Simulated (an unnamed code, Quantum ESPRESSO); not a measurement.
**KCl (Sylvite): what goes wrong in a phonon run**

Aim: a sound run on KCl (Sylvite), then inputs with one fault each.

Calculated with Quantum ESPRESSO 7.5; DFT PBE, scalar-relativistic, plane waves, PseudoDojo norm-conserving pseudopotentials.

### Step 1. The structure

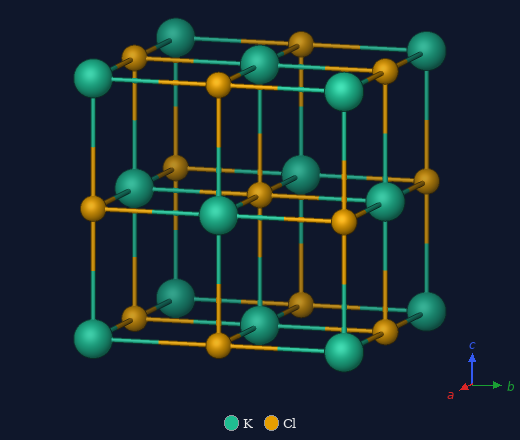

The cell as given, slightly off an axis (potassium teal, chlorine orange). This picture shows the conventional cell, with its axes. Some periodic images of atoms are drawn too.

As a file:

```
CELL_PARAMETERS angstrom
-3.19001 0.00000 3.19001
0.00000 3.19001 3.19001
-3.19001 3.19001 0.00000
ATOMIC_POSITIONS crystal
K 0.00000 0.00000 0.00000
Cl 0.50000 0.50000 0.50000
```

### Step 2. Self-consistent run for the response

The response is built on this ground state, so it is converged far tighter than an energy would need. With a gap, occupations are fixed, which also allows the response to an electric field.

The input, scf.in:

```
 &control
    calculation='scf',
    prefix='x',
    outdir='./tmp',
    pseudo_dir='./pseudo',
    tprnfor=.true.,
    tstress=.true.,
 /
 &system
    ibrav=2,
    celldm(1)=12.05648313,
    nat=2,
    ntyp=2,
    ecutwfc=74.0,
    occupations='fixed',
    nbnd=10,
 /
 &electrons
    conv_thr=1.0d-12,
    mixing_beta=0.7,
    electron_maxstep=100,
 /
ATOMIC_SPECIES
 K      39.0983  K.upf
 Cl     35.4500  Cl.upf
ATOMIC_POSITIONS crystal
 K      0.000000000   0.000000000   0.000000000
 Cl     0.500000000   0.500000000   0.500000000
K_POINTS automatic
 6 6 6 0 0 0
```

On the command line:

```bash
OMP_NUM_THREADS=1 mpirun -n 2 pw.x -nk 2 -in scf.in > scf.out
```

Output:

```text
[banners, grids, parts of the stress and lines that vanish by symmetry left out]
Program PWSCF v.7.5
     bravais-lattice index     =            2
     lattice parameter (alat)  =      12.0565  a.u.
[...]
kinetic-energy cutoff     =      74.0000  Ry
     charge density cutoff     =     296.0000  Ry
     scf convergence threshold =      1.0E-12
[...]
Exchange-correlation= PBE
                           (   1   4   3   4   0   0   0)
[...]
48 Sym. Ops., with inversion, found
[...]
number of k points=    16
[...]
End of self-consistent calculation
[...]
highest occupied, lowest unoccupied level (ev):     0.6349    5.6851
!    total energy              =     -93.19731329 Ry
[...]
convergence has been achieved in  11 iterations
[...]
atom    1 type  1   force =     0.00000000    0.00000000    0.00000000
     atom    2 type  2   force =     0.00000000    0.00000000    0.00000000
     Total force =     0.000000     Total SCF correction =     0.000000
[...]
total   stress  (Ry/bohr**3)                   (kbar)     P=       -0.01
[...]
XML data file, charge density, pseudopotentials, collected wavefunctions

   JOB DONE.
```

It took 8.2 s on 2 MPI ranks of Intel Xeon Platinum 8488C (Sapphire Rapids), shared host.

Read from the output:

```
volume per atom   : 32.46 Å³
pressure          : -0.001 GPa
gap on the k-mesh : 5.050 eV
```

The cell stands at -0.001 GPa, close enough for phonons.

### Step 3. Linear response on the mesh

Linear response treats each wavevector in the unit cell, with no supercell; the 2×2×2 mesh fixes the range of the force constants to be had.

The input, ph.in:

```
phonons
 &inputph
    prefix='x',
    outdir='./tmp',
    fildyn='x.dyn',
    tr2_ph=1.0d-18,
    epsil=.true.,
    ldisp=.true.,
    nq1=2,
    nq2=2,
    nq3=2,
 /
```

On the command line:

```bash
OMP_NUM_THREADS=1 mpirun -n 2 ph.x -nk 2 -in ph.in > ph.out
```

Output:

```text
[banners, grids, parts of the stress and lines that vanish by symmetry left out]
[banner, memory and clock lines left out]
Program PHONON v.7.5

     ./tmp/x.save/

     IMPORTANT: XC functional enforced from input :
     Exchange-correlation= PBE
                           (   1   4   3   4   0   0   0)
     Any further DFT definition will be discarded
     Please, verify this is what you really want

     G-vector sticks info

     Reading collected, re-writing distributed wavefunctions in ./tmp/

     Dynamical matrices for ( 2, 2, 2)  uniform grid of q-points
     (   3 q-points):
       N         xq(1)         xq(2)         xq(3)
       1   0.000000000   0.000000000   0.000000000
       2   0.500000000  -0.500000000   0.500000000
       3   0.000000000  -1.000000000   0.000000000

     Number and degeneracy of irreps per q-point
       N         xq(1)         xq(2)         xq(3)   N irreps
       1   0.000000000   0.000000000   0.000000000       2
        3   3
       2   0.500000000  -0.500000000   0.500000000       4
        1   2   1   2
       3   0.000000000  -1.000000000   0.000000000       4
        1   1   2   2

     Calculation of q =    0.0000000   0.0000000   0.0000000

     phonons

     bravais-lattice index     =            2
     lattice parameter (alat)  =      12.0565  a.u.
     unit-cell volume          =     438.1289 (a.u.)^3
     number of atoms/cell      =            2
     number of atomic types    =            2
     kinetic-energy cut-off    =      74.0000  Ry
     charge density cut-off    =     296.0000  Ry
     convergence threshold     =      1.0E-18
     beta                      =       0.7000
     number of iterations used =            4
     Exchange-correlation= PBE
                           (   1   4   3   4   0   0   0)

     celldm(1)=   12.05648  celldm(2)=    0.00000  celldm(3)=    0.00000
     celldm(4)=    0.00000  celldm(5)=    0.00000  celldm(6)=    0.00000

     crystal axes: (cart. coord. in units of alat)
               a(1) = ( -0.5000  0.0000  0.5000 )
               a(2) = (  0.0000  0.5000  0.5000 )
               a(3) = ( -0.5000  0.5000  0.0000 )

     reciprocal axes: (cart. coord. in units 2 pi/alat)
               b(1) = ( -1.0000 -1.0000  1.0000 )
               b(2) = (  1.0000  1.0000  1.0000 )
               b(3) = ( -1.0000  1.0000 -1.0000 )

     Atoms inside the unit cell:

     Cartesian axes

     site n.  atom      mass           positions (alat units)
        1  K      39.0983   tau(    1) = (    0.00000    0.00000    0.00000  )
        2  Cl     35.4500   tau(    2) = (   -0.50000    0.50000    0.50000  )

     Computing dynamical matrix for
                    q = (   0.0000000   0.0000000   0.0000000 )

     49 Sym.Ops. (with q -> -q+G )

     G cutoff = 1089.8664  (  37509 G-vectors)     FFT grid: ( 48, 48, 48)
     number of k points=    16

     PseudoPot. # 1 for K  read from file:
     ./pseudo/K.upf
     Pseudo is Norm-conserving + core correction, Zval =  9.0

     PseudoPot. # 2 for Cl read from file:
     ./pseudo/Cl.upf
     Pseudo is Norm-conserving + core correction, Zval =  7.0

     Mode symmetry, O_h (m-3m)  point group:

     Electric field:
     Dielectric constant
     Born effective charges in two ways

     Atomic displacements:
     There are    2 irreducible representations

     Representation     1      3 modes -  To be done

     Representation     2      3 modes -  To be done

     Alpha used in Ewald sum =   2.8000

     Electric Fields Calculation

      iter #   1   av.it.:   6.1
      thresh= 1.000E-02 alpha_mix =  0.700 |ddv_scf|^2 =  4.912E-08

      [... iterations left out ...]
      iter #   8   av.it.:  11.4
      thresh= 1.301E-09 alpha_mix =  0.700 |ddv_scf|^2 =  7.577E-19

     End of electric fields calculation

          Dielectric constant in cartesian axis

          (       2.284456478      -0.000000000      -0.000000000 )
          (      -0.000000000       2.284456478       0.000000000 )
          (      -0.000000000       0.000000000       2.284456478 )

          Effective charges (d Force / dE) in cartesian axis without acoustic sum rule applied (asr)

           atom    1  K     Mean Z*:        1.12957
      Ex  (        1.12957        0.00000        0.00000 )
      Ey  (       -0.00000        1.12957        0.00000 )
      Ez  (        0.00000        0.00000        1.12957 )
           atom    2  Cl    Mean Z*:       -1.13080
      Ex  (       -1.13080        0.00000        0.00000 )
      Ey  (        0.00000       -1.13080        0.00000 )
      Ez  (        0.00000        0.00000       -1.13080 )

          Effective charges Sum: Mean:       -0.00124
             -0.00124       -0.00000        0.00000
              0.00000       -0.00124        0.00000
              0.00000        0.00000       -0.00124

          Effective charges (d Force / dE) in cartesian axis with asr applied:
           atom    1  K     Mean Z*:        1.13018
      E*x (        1.13018        0.00000       -0.00000 )
      E*y (       -0.00000        1.13018        0.00000 )
      E*z (       -0.00000        0.00000        1.13018 )
           atom    2  Cl    Mean Z*:       -1.13018
      E*x (       -1.13018        0.00000        0.00000 )
      E*y (        0.00000       -1.13018        0.00000 )
      E*z (        0.00000       -0.00000       -1.13018 )

     Representation #   1 modes #   1   2   3

     Self-consistent Calculation

      iter #   1   av.it.:   6.0
      thresh= 1.000E-02 alpha_mix =  0.700 |ddv_scf|^2 =  1.831E-07

      [... iterations left out ...]
      iter #   8   av.it.:  11.8
      thresh= 1.198E-09 alpha_mix =  0.700 |ddv_scf|^2 =  7.067E-19

     End of self-consistent calculation

     Convergence has been achieved

     Representation #   2 modes #   4   5   6

     Self-consistent Calculation

      iter #   1   av.it.:   6.9
      thresh= 1.000E-02 alpha_mix =  0.700 |ddv_scf|^2 =  3.865E-07

      [... iterations left out ...]
      iter #   9   av.it.:  11.8
      thresh= 1.170E-10 alpha_mix =  0.700 |ddv_scf|^2 =  1.138E-19

     End of self-consistent calculation

     Convergence has been achieved

     Number of q in the star =    1
     List of q in the star:
          1   0.000000000   0.000000000   0.000000000

          Dielectric constant in cartesian axis

          (       2.284456478      -0.000000000      -0.000000000 )
          (      -0.000000000       2.284456478       0.000000000 )
          (      -0.000000000       0.000000000       2.284456478 )

          Effective charges (d Force / dE) in cartesian axis without acoustic sum rule applied (asr)

           atom    1  K     Mean Z*:        1.12957
      Ex  (        1.12957        0.00000        0.00000 )
      Ey  (       -0.00000        1.12957        0.00000 )
      Ez  (        0.00000        0.00000        1.12957 )
           atom    2  Cl    Mean Z*:       -1.13080
      Ex  (       -1.13080        0.00000        0.00000 )
      Ey  (        0.00000       -1.13080        0.00000 )
      Ez  (        0.00000        0.00000       -1.13080 )

          Effective charges Sum: Mean:       -0.00124
             -0.00124       -0.00000        0.00000
              0.00000       -0.00124        0.00000
              0.00000        0.00000       -0.00124

          Effective charges (d Force / dE) in cartesian axis with asr applied:
           atom    1  K     Mean Z*:        1.13018
      E*x (        1.13018        0.00000       -0.00000 )
      E*y (       -0.00000        1.13018        0.00000 )
      E*z (       -0.00000        0.00000        1.13018 )
           atom    2  Cl    Mean Z*:       -1.13018
      E*x (       -1.13018        0.00000        0.00000 )
      E*y (        0.00000       -1.13018        0.00000 )
      E*z (        0.00000       -0.00000       -1.13018 )

          Effective charges (d P / du) in cartesian axis

           atom      1K
      Px  (        1.12960       -0.00000       -0.00000 )
      Py  (       -0.00000        1.12960        0.00000 )
      Pz  (       -0.00000        0.00000        1.12960 )
           atom      2Cl
      Px  (       -1.13082       -0.00000       -0.00000 )
      Py  (       -0.00000       -1.13082        0.00000 )
      Pz  (       -0.00000        0.00000       -1.13082 )

     Diagonalizing the dynamical matrix

     q = (    0.000000000   0.000000000   0.000000000 )

 **************************************************************************
     freq (    1) =      -0.065145 [THz] =      -2.172995 [cm-1]
     freq (    2) =      -0.065145 [THz] =      -2.172995 [cm-1]
     freq (    3) =      -0.065145 [THz] =      -2.172995 [cm-1]
     freq (    4) =       3.763366 [THz] =     125.532361 [cm-1]
     freq (    5) =       3.763366 [THz] =     125.532361 [cm-1]
     freq (    6) =       3.763366 [THz] =     125.532361 [cm-1]
 **************************************************************************

     Mode symmetry, O_h (m-3m)  point group:

     freq (   1-   3) =         -2.2  [cm-1]   --> T_1u G_15  G_4- I
     freq (   4-   6) =        125.5  [cm-1]   --> T_1u G_15  G_4- I

     Calculation of q =    0.5000000  -0.5000000   0.5000000
     [... set-up and bands at k+q left out ...]

     Mode symmetry, D_3d (-3m)  point group:

     Atomic displacements:
     There are    4 irreducible representations

     Representation     1      1 modes -  To be done

     Representation     2      2 modes -  To be done

     Representation     3      1 modes -  To be done

     Representation     4      2 modes -  To be done

     Message from routine init_vloc:
     Interpolation table for Vloc re-allocated

     Alpha used in Ewald sum =   2.8000

     Representation #   1 mode #   1

     Self-consistent Calculation

      iter #   1   av.it.:   6.3
      thresh= 1.000E-02 alpha_mix =  0.700 |ddv_scf|^2 =  2.071E-05

      [... iterations left out ...]
      iter #  10   av.it.:   9.8
      thresh= 2.029E-10 alpha_mix =  0.700 |ddv_scf|^2 =  1.344E-19

     End of self-consistent calculation

     Convergence has been achieved

     Representation #   2 modes #   2   3

     Self-consistent Calculation

[...]
[... iterations left out ...]
[...]
End of self-consistent calculation

     Convergence has been achieved

     Representation #   3 mode #   4

     Self-consistent Calculation

[...]
[... iterations left out ...]
[...]
End of self-consistent calculation

     Convergence has been achieved

     Representation #   4 modes #   5   6

     Self-consistent Calculation

[...]
[... iterations left out ...]
[...]
End of self-consistent calculation

     Convergence has been achieved

     Number of q in the star =    4
     List of q in the star:
          1   0.500000000  -0.500000000   0.500000000
          2   0.500000000   0.500000000  -0.500000000
          3  -0.500000000  -0.500000000  -0.500000000
          4   0.500000000  -0.500000000  -0.500000000

     Diagonalizing the dynamical matrix

     q = (    0.500000000  -0.500000000   0.500000000 )

 **************************************************************************
     freq (    1) =       2.748325 [THz] =      91.674270 [cm-1]
     freq (    2) =       2.748325 [THz] =      91.674270 [cm-1]
     freq (    3) =       2.996428 [THz] =      99.950095 [cm-1]
     freq (    4) =       2.996428 [THz] =      99.950095 [cm-1]
     freq (    5) =       4.293816 [THz] =     143.226292 [cm-1]
     freq (    6) =       4.389431 [THz] =     146.415665 [cm-1]
 **************************************************************************

     Mode symmetry, D_3d (-3m)  point group:

     freq (   1-   2) =         91.7  [cm-1]   --> E_u  L_3'
     freq (   3-   4) =        100.0  [cm-1]   --> E_g  L_3
     freq (   5-   5) =        143.2  [cm-1]   --> A_1g L_1
     freq (   6-   6) =        146.4  [cm-1]   --> A_2u L_2'

     Calculation of q =    0.0000000  -1.0000000   0.0000000
     [... set-up and bands at k+q left out ...]

     Mode symmetry, D_4h(4/mmm) point group:

     Atomic displacements:
     There are    4 irreducible representations

     Representation     1      1 modes -  To be done

     Representation     2      1 modes -  To be done

     Representation     3      2 modes -  To be done

     Representation     4      2 modes -  To be done

     Alpha used in Ewald sum =   2.8000

     Representation #   1 mode #   1

     Self-consistent Calculation

[...]
[... iterations left out ...]
[...]
End of self-consistent calculation

     Convergence has been achieved

     Representation #   2 mode #   2

     Self-consistent Calculation

[...]
[... iterations left out ...]
[...]
End of self-consistent calculation

     Convergence has been achieved

     Representation #   3 modes #   3   4

     Self-consistent Calculation

      iter #   1   av.it.:   6.1
      thresh= 1.000E-02 alpha_mix =  0.700 |ddv_scf|^2 =  7.286E-07

      [... iterations left out ...]
      iter #   9   av.it.:  11.3
      thresh= 1.814E-10 alpha_mix =  0.700 |ddv_scf|^2 =  1.334E-19

     End of self-consistent calculation

     Convergence has been achieved

     Representation #   4 modes #   5   6

     Self-consistent Calculation

      iter #   1   av.it.:   7.0
      thresh= 1.000E-02 alpha_mix =  0.700 |ddv_scf|^2 =  1.370E-06

      [... iterations left out ...]
      iter #   9   av.it.:  10.9
      thresh= 2.783E-10 alpha_mix =  0.700 |ddv_scf|^2 =  5.887E-19

     End of self-consistent calculation

     Convergence has been achieved

     Number of q in the star =    3
     List of q in the star:
          1   0.000000000  -1.000000000   0.000000000
          2  -1.000000000   0.000000000   0.000000000
          3   0.000000000   0.000000000   1.000000000

     Diagonalizing the dynamical matrix

     q = (    0.000000000  -1.000000000   0.000000000 )

 **************************************************************************
     freq (    1) =       1.786354 [THz] =      59.586364 [cm-1]
     freq (    2) =       1.786354 [THz] =      59.586364 [cm-1]
     freq (    3) =       3.208486 [THz] =     107.023558 [cm-1]
     freq (    4) =       3.888335 [THz] =     129.700884 [cm-1]
     freq (    5) =       3.888335 [THz] =     129.700884 [cm-1]
     freq (    6) =       4.079709 [THz] =     136.084441 [cm-1]
 **************************************************************************

     Mode symmetry, D_4h(4/mmm) point group:

     freq (   1-   2) =         59.6  [cm-1]   --> E_u  X_5' M_5'
     freq (   3-   3) =        107.0  [cm-1]   --> A_2u X_4' M_4'
     freq (   4-   5) =        129.7  [cm-1]   --> E_u  X_5' M_5'
     freq (   6-   6) =        136.1  [cm-1]   --> A_2u X_4' M_4'
```

Run time: 6.9 min. Hardware: 2 MPI ranks; 14 min of CPU time.

Numbers from this step:

```
miss of the charge sum rule                                        : 0.001230 e
largest acoustic frequency at the zone centre before the sum rule  : -2.17 cm⁻¹
highest optical zone-centre mode (no LO-TO term)                   : 125.5 cm⁻¹
lowest optical zone-centre mode                                    : 125.5 cm⁻¹
mean high-frequency dielectric constant                            : 2.284
largest Born charge in size (third of the trace)                   : 1.131 e
lowest mode on the q mesh (acoustic ones at the zone centre apart) : 59.59 cm⁻¹
```

[end of part 1 of 2]

[Host names and launcher messages were left out of these logs when they were recorded.]

[Logs are printed without paths, hosts, clocks, repeated set-up lines and the standing remarks that a program may print on its own settings, such as how far it seeks lower states.]

[Hosts, paths, dates, database ids (printed as entryN), source tags and the programs' standing remarks are cut or masked in the printed files.]
